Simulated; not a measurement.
## What other settings do to the phonons of CdF2 (Fm-3m)

Wanted: the effect of changed and faulty phonon settings on CdF2 (Fm-3m).

Program: an electronic-structure code. Level of theory: DFT LDA, scalar-relativistic, plane waves, PAW. Results are calculated unless marked as measured.

## (1) Set-up

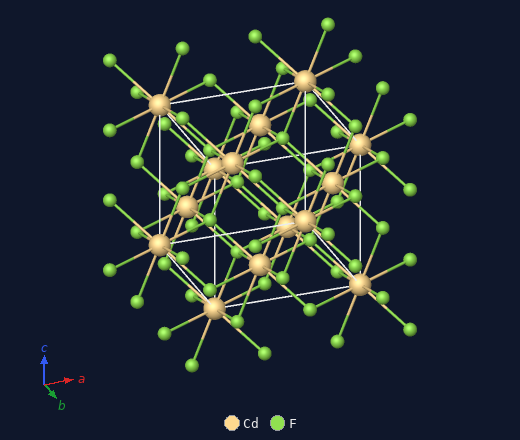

The cell as given, from a free direction (cadmium orange, fluorine green). This picture shows the conventional cell, with its axes. Some periodic images of atoms are drawn too.

## (2) Linear response at the zone centre

The cell comes from relaxations at this level that are not shown. The zone centre comes first: it holds the modes that light can see, as far as symmetry allows. The response to a homogeneous field gives the Born charges and the dielectric tensor, and its change with displacement the Raman tensors.

input.yaml reads:

```yaml
crystal:
  lattice:
    - [0.0, 2.6487099343, 2.6487099343]
    - [2.6487099343, 0.0, 2.6487099343]
    - [2.6487099343, 2.6487099343, 0.0]
  atoms:
    - { symbol: Cd, position: [0.0, 0.0, 0.0] }
    - { symbol: F, position: [0.25, 0.25, 0.25] }
    - { symbol: F, position: [0.75, 0.75, 0.75] }
kpoints:
  mp_grid: { grid: [8, 8, 8] }
hamiltonian:
  xc: lda
scf:
  occupations: { method: fixed }
output:
  eigenvalues: true
phonons:
  method: dfpt
  dielectric: true
  rigid_motions: translations
  raman: true
```

The run is started by

```sh
$ dft run input.yaml --threads 4 --pin off --max-ram 7168MiB --backend cpu --events-out ev --progress --plain --runs-dir out
```

Numbers of over 12 decimals in the logs are rounded to 6 here.

The program printed:

```text
Engine: dft, aarch64-unknown-linux-gnu
Pseudopotentials: kind: paw
Pseudopotential: Cd, paw, valence charge 20, recommended cutoff 420 eV (normal), Cd.paw
Pseudopotential: F, paw, valence charge 7, recommended cutoff 420 eV (normal), F.paw
Functional definition: SPW92
  exchange = slater_x
  correlation = pw_c
Crystal: 3 atoms, lattice volume = 37.165 Å³
Basis set: ecut = 420 eV, 725 PW (Γ), exchange–correlation on 54×54×54 points (8 copies of the dense FFT grid, shifted against one another)
Bands: 21, of which v1, the nominal top of the filled ones, is band 17 counted from 1 (16 counted from 0)
Symmetry: 48 space group operations
k-points: 95 of 512 (irreducible under 4 space group operations, time reversal used)
Non-local potential: Cd, projectors of the file, l = 0: 3, l = 1: 2, l = 2: 2, l = 3: 1
Non-local potential: F, projectors of the file, l = 0: 2, l = 1: 2, l = 2: 1
PAW form: soft (Blöchl's): semilocal exchange-correlation on the pseudo side does not see the compensation charge
PAW frozen core: Cd, regenerated for the run's functional, and the local potential with it (the file was generated under x = pbe(κ = 0.804, μ = 0.219515), c = pbe(β = 0.066725))
PAW frozen core: F, regenerated for the run's functional, and the local potential with it (the file was generated under x = pbe(κ = 0.804, μ = 0.219515), c = pbe(β = 0.066725))
PAW one-centre angular grid: Cd, 590 points (default); XC on 64 Gauss nodes
PAW one-centre angular grid: F, 110 points (default); XC on 64 Gauss nodes
Initial density: superposition of atomic densities (neutral atoms: chi_scale 0, normalization atom), corrected by the library's trained network
Initial wavefunctions: pseudopotential atomic-orbital guess
Functional: x = slater, c = lda
SCF iter   1: F=—  HF=-9706.395915 eV  |F-HF|=—  |Δ(HF+E_count)|=         —  Δρ=2.36e-2  dr2=1.45e-1  ethr=1.77e-3  ⟨swp⟩=4.1  Hψ=7136  notcnv=0  defer=144
preconditioner: auto → none  [insulator: Δε(μ)=2.715 eV  Ē_g=16.440 eV  n_scr=14 (ndim 8)  ℏωp=31.1 eV  f_vac=0.123  ε∞_Penn≈4.6]
SCF iter   2: F=—  HF=-9706.360155 eV  |F-HF|=—  |Δ(HF+E_count)|=   3.58e-2  Δρ=1.21e-2  dr2=2.63e-2  ethr=4.28e-4  ⟨swp⟩=2.0  Hψ=4185  notcnv=0  defer=185
SCF iter   3: F=—  HF=-9706.351829 eV  |F-HF|=—  |Δ(HF+E_count)|=   8.33e-3  Δρ=2.04e-3  dr2=7.23e-4  ethr=7.73e-5  ⟨swp⟩=2.0  Hψ=3413  notcnv=0  defer=188
SCF iter   4: F=—  HF=-9706.351602 eV  |F-HF|=—  |Δ(HF+E_count)|=   2.27e-4  Δρ=8.55e-4  dr2=8.60e-5  ethr=2.13e-6  ⟨swp⟩=1.7  Hψ=2193  notcnv=0  defer=174
SCF iter   5: F=—  HF=-9706.351564 eV  |F-HF|=—  |Δ(HF+E_count)|=   3.79e-5  Δρ=2.98e-5  dr2=1.60e-7  ethr=2.53e-7  ⟨swp⟩=2.0  Hψ=3230  notcnv=0
SCF iter   6: F=—  HF=-9706.351559 eV  |F-HF|=—  |Δ(HF+E_count)|=   4.66e-6  Δρ=4.20e-6  dr2=3.39e-9  ethr=4.71e-10  ⟨swp⟩=2.3  Hψ=2982  notcnv=0
SCF iter   7: F=-9706.351559 eV  HF=-9706.351559 eV  |F-HF|=3.64e-12  |Δ(HF+E_count)|=  3.51e-10  Δρ=2.16e-7  dr2=7.67e-12  ethr=1.00e-12  ⟨swp⟩=5.6  Hψ=11355  notcnv=0
SCF 1 converged in 7 iterations: F = -9706.351559 eV  dr2 = 7.67e-12
  greatest PAW one-centre occupation: 1.000 electrons in one spin orbital (limit 2), on the Cd atom at site 0 (counted from 0), in its partial waves of l = 0
DFPT response loops at Γ: preconditioner auto → none (the input reference at scf.mixing.eps_inf says where Resta's filter doesn't serve); β = 0.50; Broyden in place of MSR1
── the response to a field inside a basis, on 8×8×8 k-points: an SCF that follows is theirs, and a resumed run solves both again ──
Bands: 18, of which v1, the nominal top of the filled ones, is band 17 counted from 1 (16 counted from 0)
k-points: 60 of 512 (irreducible under 12 space group operations)
Initial density: handed on by an earlier stage of this run
Initial wavefunctions: pseudopotential atomic-orbital guess (no wavefunctions were taken with the density)
Eigensolver: Dense (60 Hₖ)
SCF iter   1: F=—  HF=-9706.354163 eV  |F-HF|=—  |Δ(HF+E_count)|=         —  Δρ=1.21e-3  dr2=8.06e-5  ethr=1.00e-1
preconditioner: auto → none  [insulator: Δε(μ)=3.180 eV  Ē_g=12.539 eV  n_scr=14 (ndim 8)  ℏωp=31.1 eV  f_vac=0.121  ε∞_Penn≈7.1]
SCF iter   2: F=—  HF=-9706.354136 eV  |F-HF|=—  |Δ(HF+E_count)|=   2.79e-5  Δρ=5.01e-4  dr2=3.17e-5  ethr=2.37e-7
SCF iter   3: F=—  HF=-9706.354130 eV  |F-HF|=—  |Δ(HF+E_count)|=   5.10e-6  Δρ=2.85e-4  dr2=6.80e-6  ethr=9.32e-8
SCF iter   4: F=—  HF=-9706.354128 eV  |F-HF|=—  |Δ(HF+E_count)|=   2.24e-6  Δρ=2.09e-5  dr2=4.75e-8  ethr=2.00e-8
SCF iter   5: F=—  HF=-9706.354128 eV  |F-HF|=—  |Δ(HF+E_count)|=   1.71e-9  Δρ=5.64e-6  dr2=6.76e-9  ethr=1.40e-10
SCF iter   6: F=-9706.354128 eV  HF=-9706.354128 eV  |F-HF|=1.82e-11  |Δ(HF+E_count)|=   2.81e-9  Δρ=3.53e-7  dr2=2.84e-11  ethr=1.99e-11
SCF 1 converged in 6 iterations: F = -9706.354128 eV  dr2 = 2.84e-11
DFPT response loops at Γ: mixed as the last ones told, above
DFPT response loops at Γ: mixed as the last ones told, above
DFPT response loops at Γ: mixed as the last ones told, above
SCF converged after 7 iterations
Free energy (F): -9706.351559 eV
Harris-Foulkes:  -9706.351559 eV  (|F-HF|=3.64e-12)
Internal energy: -9706.351559 eV  (E = F + TS)
E sigma→0 (E₀):  -9706.351559 eV
Fermi energy:    6.809697 eV
--- Per-component energies (eV) ---
  E_band       = -467.067683
  E_kinetic    = 916.405052
  E_local      = -4133.112939  (includes V_loc(G=0)·N_el)
  E_nonlocal   = 196.204098
  E_hartree    = 1828.068440
  E_xc         = -330.419397
  E_vxc        = -421.916421  (∫ρ·V_xc dr)
  E_paw        = -4325.766529  (= ΣΔE_a)
  E_vpaw       = -680.788424  (= ΣTr[D̂ρ^β])
  E_aug_tail   = 0.004109  (compensation charges beyond the density's cutoff)
  E_ewald      = -3858.727465
  E_core_change = 0.993072  (= ΣΔE_core)
  E_smearing   = -0.000000  (= −TS)
  E_closure    = 0.000000  (closes the sum)
  Σ components = -9706.351559   (vs F -9706.351559, Δ=0.00e0)
--- Band table (eV; the first three rows and the last of 95) ---
  k-point 0: bands = [... 13 lower, 5.6546, 6.4038, 6.4038, 6.4038, 9.8021, 19.3470, 19.3470, 19.3470]
  k-point 1: bands = [... 13 lower, 5.5612, 6.2497, 6.3949, 6.3949, 10.4165, 18.6201, 19.6036, 19.6036]
  k-point 2: bands = [... 13 lower, 5.2695, 5.6410, 6.4087, 6.4087, 11.7833, 17.4427, 20.2719, 20.2719]
  k-point 94: bands = [... 13 lower, 5.1451, 5.1451, 6.0643, 6.8097, 15.0468, 18.0058, 18.5627, 18.5627]
--- Phonons (Γ-DFPT): 2 representative perturbations + reference, on 95 of 512 k-points (Σ response iterations 8) ---
  k mesh reduced under 4 symmetry operations, with k and −k counted as one. Each operation leaves every solved perturbation unchanged. A smaller set is not considered because the run solves the response to a homogeneous field
  ASR residual: 5.038e-5 → 0.000e0 eV/Å²; symmetrization residual: 1.342e-6 eV/Å²
  ASR residual per site (eV/Å²): 5.04e-5 4.80e-5 4.80e-5
  Γ frequencies (cm⁻¹): 0.00 0.00 0.00 236.95 236.95 236.95 318.77 318.77 318.77
  ε∞ (high-frequency dielectric tensor):
        2.934089    -0.000000     0.000000
        0.000000     2.934089     0.000000
       -0.000000     0.000000     2.934089
  ε⁰ (static dielectric tensor: ions relaxed, cell fixed):
        7.953720     0.000000    -0.000000
        0.000000     7.953720     0.000000
       -0.000000     0.000000     7.953720
  ε⁰ − ε∞ (ionic part):
        5.019631     0.000000    -0.000000
        0.000000     5.019631     0.000000
       -0.000000     0.000000     5.019631
  softest optical mode at Γ: 236.95 cm⁻¹; the repairs (sum rule, projections) moved no ω² at Γ by more than (0.93 cm⁻¹)²
  Born effective charges Z* (e; rows j = field, columns β = displacement):
    site 0:
         2.45859   -0.00000    0.00000
         0.00000    2.45859    0.00000
         0.00000   -0.00000    2.45859
    site 1:
        -1.22929    0.00000   -0.00000
        -0.00000   -1.22929    0.00000
         0.00000    0.00000   -1.22929
    site 2:
        -1.22929    0.00000   -0.00000
        -0.00000   -1.22929   -0.00000
         0.00000    0.00000   -1.22929
  Z* charge neutrality: 2.686e-5 e pre-enforcement
  k-mesh period / interband length: 30.0 Å / 1.35 Å = 22.13 at k = (0.0000, 0.0000, 0.0000), direct gap 3.398 eV — 14 or more, which is no proof of convergence
  Raman tensors (in the event stream and the table raman_tensors.tsv): an entry may err by 7.6e-3 Å², one of the second-order susceptibility by 1.7e-20 pm/V (basis, points and sum rule); their sum over the sites missed zero by 2.220e-16 Å² ahead of its enforcement
  optical modes at Γ without the LO–TO term, one row a degenerate level:
      ω (cm⁻¹)  modes    IR ((D/Å)²/amu)  static Raman (Å⁴/amu)  depolarisation
        236.95      3            14.7321                 0.0000               —
        318.77      3             0.0000                 5.5139           0.750
  optical modes at Γ + LO–TO along q̂ = [1.0000, 0.0000, 0.0000]:
      ω (cm⁻¹)  modes    IR ((D/Å)²/amu)  static Raman (Å⁴/amu)  depolarisation
        236.95      2             9.8214                 0.0000               —
        318.77      3             0.0000                 5.5139           0.750
        390.12      1             4.9107                 0.0000               —
  optical modes at Γ + LO–TO along q̂ = [0.0000, 1.0000, 0.0000]:
      ω (cm⁻¹)  modes    IR ((D/Å)²/amu)  static Raman (Å⁴/amu)  depolarisation
        236.95      2             9.8214                 0.0000               —
        318.77      3             0.0000                 5.5139           0.750
        390.12      1             4.9107                 0.0000               —
  optical modes at Γ + LO–TO along q̂ = [0.0000, 0.0000, 1.0000]:
      ω (cm⁻¹)  modes    IR ((D/Å)²/amu)  static Raman (Å⁴/amu)  depolarisation
        236.95      2             9.8214                 0.0000               —
        318.77      3             0.0000                 5.5139           0.750
        390.12      1             4.9107                 0.0000               —
```

Run time: 2.2 min. Hardware: 4 threads of Arm Neoverse V1, shared host; peak memory 1 GiB.

Numbers from this step:

| Quantity | Value |
| --- | --- |
| gap on the k-mesh | 2.992 eV |
| volume per atom | 12.39 Å³ |
| sum-rule residual before enforcement | 5.04e-5 eV/Å² |
| miss of the charge sum rule | 2.69e-5 e |
| point group | m-3m |
| highest optical mode at the zone centre (no LO-TO term) | 318.8 cm⁻¹ |
| lowest optical zone-centre mode | 236.9 cm⁻¹ |
| mean high-frequency dielectric constant | 2.934 |
| largest Born charge (third of the trace) | 2.459 e |
| mean static dielectric constant | 7.954 |
| top of the zone-centre spectrum with the field | 390.1 cm⁻¹ |

Without the LO-TO term. Patterns of degenerate modes are one choice out of their space. The modes at Γ (shares of kinetic energy by element, %):

```
mode  frequency (cm⁻¹)  symmetry  Cd %  F %
   1               0.0  acoustic    75   25
   2               0.0  acoustic    75   25
   3               0.0  acoustic    75   25
   4             236.9       T1u    25   75
   5             236.9       T1u    25   75
   6             236.9       T1u    25   75
   7             318.8       T2g     0  100
   8             318.8       T2g     0  100
   9             318.8       T2g     0  100
```

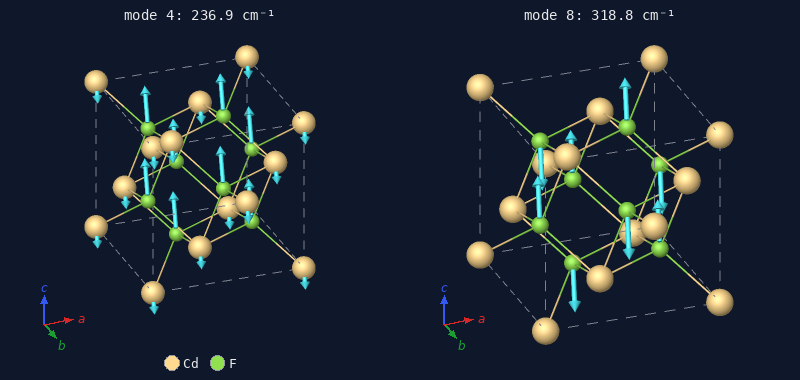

Displacement patterns of modes 4 and 8 at Γ; arrows are exaggerated. Some periodic images of atoms are drawn too.

Before it was imposed, the acoustic sum rule was missed by 5.0e-5 eV/Å² and the charge sum rule by 2.7e-5 e. Small misses are needed for a sound result but don't prove that mesh and cutoff are converged. The lowest optical mode is real, 237 cm⁻¹.

## (3) The dispersion

Stability and thermal properties need the whole zone. Linear response on a 4×4×4 q mesh gives force constants as far as a supercell of that size would, and the tensors from the zone-centre run are typed in so that the long-range dipole term is interpolated apart.

input.yaml, the sections that differ from step 2:

```yaml
phonons:
  method: dfpt
  qmesh: [4, 4, 4]
  temperatures: { t_max: 1000, t_step: 50 }
  qpath:
    path:
      - [[0.0, 0.0, 0.0], [0.5, 0.0, 0.5], [0.625, 0.25, 0.625]]
      - [[0.375, 0.375, 0.75], [0.0, 0.0, 0.0], [0.5, 0.5, 0.5], [0.5, 0.25, 0.75], [0.5, 0.0, 0.5]]
    npoints: 10
  non_analytic_term:
    high_frequency_dielectric_tensor: [[2.9341, 0.0, 0.0], [0.0, 2.9341, 0.0], [0.0, 0.0, 2.9341]]
    born_effective_charges:
      - { species: Cd, tensor: [[2.4586, 0.0, 0.0], [0.0, 2.4586, 0.0], [0.0, 0.0, 2.4586]] }
      - { species: F, tensor: [[-1.2293, 0.0, 0.0], [0.0, -1.2293, 0.0], [0.0, 0.0, -1.2293]] }
      - { species: F, tensor: [[-1.2293, 0.0, 0.0], [0.0, -1.2293, 0.0], [0.0, 0.0, -1.2293]] }
    source: "zone-centre run at this cell"
# crystal, kpoints, hamiltonian, scf, output: as in step 2
```

The program printed:

```text
Warning: phonons: the dynamical matrix that this run interpolates holds no multipole term above the dipole-dipole one, and a site of this crystal is no centre of inversion, so its interpolated transverse optical and acoustic branches and sound speeds can stay off near Gamma, and the density of states and the thermodynamics with them. What a run solves at a wave vector of phonons.qpoints, Gamma apart, where the deck admits one, is free of this, and under fd what a larger phonons.supercell samples
[...]
Crystal: 3 atoms, lattice volume = 37.165 Å³
Basis set: ecut = 420 eV, 725 PW (Γ), exchange–correlation on 54×54×54 points (8 copies of the dense FFT grid, shifted against one another)
Bands: 21, of which v1, the nominal top of the filled ones, is band 17 counted from 1 (16 counted from 0)
Symmetry: 48 space group operations
k-points: 29 of 512
[...]
SCF iter   1: F=—  HF=-9706.395907 eV  |F-HF|=—  |Δ(HF+E_count)|=         —  Δρ=2.36e-2  dr2=1.45e-1  ethr=1.77e-3  ⟨swp⟩=4.1  Hψ=2173  notcnv=0  defer=39
[...]
SCF iter   7: F=-9706.351559 eV  HF=-9706.351559 eV  |F-HF|=0.00e0  |Δ(HF+E_count)|=  3.29e-10  Δρ=2.19e-7  dr2=7.94e-12  ethr=1.00e-12  ⟨swp⟩=5.4  Hψ=3456  notcnv=0
SCF 1 converged in 7 iterations: F = -9706.351559 eV  dr2 = 7.94e-12
[...]
NSCF: frozen V_eff on 29 k-points
[...]
DFPT response loops at q = (0, 0, 0) (fractional): preconditioner auto → none (the input reference at scf.mixing.eps_inf says where Resta's filter doesn't serve); β = 0.50; Broyden in place of MSR1
[...]
SCF converged after 7 iterations
Free energy (F): -9706.351559 eV
[...]
Internal energy: -9706.351559 eV  (E = F + TS)
E sigma→0 (E₀):  -9706.351559 eV
Fermi energy:    6.809697 eV
[...]
--- Band table (eV; the first three rows and the last of 29) ---
  k-point 0: bands = [... 13 lower, 5.6546, 6.4038, 6.4038, 6.4038, 9.8021, 19.3470, 19.3470, 19.3470]
  k-point 1: bands = [... 13 lower, 5.5612, 6.2497, 6.3949, 6.3949, 10.4165, 18.6201, 19.6036, 19.6036]
  k-point 2: bands = [... 13 lower, 5.2695, 5.6410, 6.4087, 6.4087, 11.7833, 17.4427, 20.2719, 20.2719]
  k-point 28: bands = [... 13 lower, 5.1451, 5.1451, 6.0643, 6.8097, 15.0468, 18.0058, 18.5627, 18.5627]
--- Phonons (Γ-DFPT): 2 representative perturbations + reference (Σ response iterations 8) ---
  ASR residual: 5.124e-5 → 0.000e0 eV/Å²; symmetrization residual: 6.452e-7 eV/Å²
  ASR residual per site (eV/Å²): 5.12e-5 4.87e-5 4.87e-5
  Γ frequencies (cm⁻¹): 0.00 0.00 0.00 236.95 236.95 236.95 318.77 318.77 318.77
--- Phonons (arbitrary-q DFPT): 8 irreducible q on the 4×4×4 mesh ---
  q = [0.0000, 0.0000, 0.0000] (star 1, of the zone-centre solve; hermiticity 2.20e-7, symmetrization 1.97e-12): -0.00 -0.00 0.00 236.95 236.95 236.95 318.77 318.77 318.77
  q = [0.0000, 0.0000, 0.2500] (star 8, 2 solved perturbations on 288 of 512 k-point pairs; hermiticity 7.39e-7, symmetrization 1.26e-12): 63.95 63.95 124.99 248.47 248.47 311.49 311.49 312.75 378.62
[...]
q = [0.0000, 0.2500, 0.2500] (star 6, 4 solved perturbations in 528 linear systems a pass and spin channel, the states on 164 of 512 k-point pairs; hermiticity 3.22e-7, symmetrization 3.98e-13): 61.42 61.42 149.30 204.29 204.29 246.37 345.27 345.27 400.13
[...]
sum rule: each row above includes the acoustic sum rule's correction from the zone centre's row sums; it moved no ω² by more than (0.83 cm⁻¹)²
  mesh force constants: q→R imaginary residual 3.81e-18; ASR residual 5.124e-5 → 0.000e0 eV/Å²; symmetrization residual 8.882e-15 eV/Å²
  interpolated dispersion: 63 rows × 9 modes
  density of states and harmonic sums: on the 20×20×20 q-mesh, interpolated from the force constants of a 4×4×4 supercell (with the dipole–dipole term of supplied tensors)
  largest difference from the sums on the solved wave vectors: F 1.22e-2 eV, S 1.62e-5 and C_V 3.99e-6 eV/K
  zero-point energy: 0.129157 eV/cell   skipped modes (ω ≤ 0): 3   left out of the sums: 4.17e-5 of the cell's modes: C_V's classical limit lies that fraction below 3 k_B per atom; for a crystal, a wire or a layer, F and S can be off by more, and a phonons.interpolated_qmesh denser along its periods is the remedy for the sampling
```

The job ended after 2.1 min (4 threads; peak memory 1.1 GiB; 8.1 min of CPU time).

Numbers from this step:

```
sum-rule residual before enforcement                    : 5.12e-5 eV/Å²
lowest frequency on the path                            : 0 cm⁻¹
highest frequency on the path or at a solved wavevector : 413.6 cm⁻¹
mean frequency                                          : 231.5 cm⁻¹
Debye temperature (second moment)                       : 472 K
logarithmic mean frequency                              : 204 cm⁻¹
lowest mode on the q mesh (acoustic modes at Γ apart)   : 61.42 cm⁻¹
zero-point energy per atom                              : 43.05 meV
heat capacity at 300 K                                  : 22.19 J/(mol atoms K)
vibrational entropy at 300 K                            : 26.95 J/(mol atoms K)
```

Frequencies (cm⁻¹) solved at each irreducible wavevector; negative means imaginary. Frequencies by wavevector, by row:

| q in reciprocal lattice units | star | mode 1 | mode 2 | mode 3 | mode 4 | mode 5 | mode 6 | mode 7 | mode 8 | mode 9 |
| --- | --- | --- | --- | --- | --- | --- | --- | --- | --- | --- |
| 0 0 0 | 1 | 0 | 0 | 0 | 236.9 | 236.9 | 236.9 | 318.8 | 318.8 | 318.8 |
| 0 0 0.25 | 8 | 64 | 64 | 125 | 248.5 | 248.5 | 311.5 | 311.5 | 312.8 | 378.6 |
| 0 0 -0.5 | 4 | 88.3 | 88.3 | 186.8 | 266.2 | 266.2 | 298.7 | 298.7 | 307.1 | 361.2 |
| 0 0.25 0.25 | 6 | 61.4 | 61.4 | 149.3 | 204.3 | 204.3 | 246.4 | 345.3 | 345.3 | 400.1 |
| 0 0.25 -0.5 | 24 | 96.2 | 121.7 | 171.3 | 186.1 | 203.1 | 229.7 | 344.6 | 349.2 | 397.6 |
| 0 0.25 -0.25 | 12 | 91.1 | 102.7 | 161.2 | 183.1 | 253.8 | 287.4 | 307.7 | 337.5 | 389.4 |
| 0 -0.5 -0.5 | 3 | 110.8 | 110.8 | 117.1 | 156 | 156 | 199.4 | 365.9 | 365.9 | 413.6 |
| 0.25 -0.5 -0.25 | 6 | 114.8 | 137 | 139.2 | 158 | 158 | 292.2 | 292.2 | 376.7 | 404.2 |

Symmetry leaves 8 wavevectors to solve. The lowest mode among them, the acoustic zeros apart, lies at q = (0, 0.25, 0.25) and is real, 61.4 cm⁻¹.

(Part 1 of 3 ends here.)

[Logs are printed without paths, hosts, clocks, repeated set-up lines and the standing remarks that a program may print on its own settings, such as how far it seeks lower states.]

[Hosts, paths, dates, database ids (printed as entryN), source tags and the programs' standing remarks are cut or masked in the printed files.]
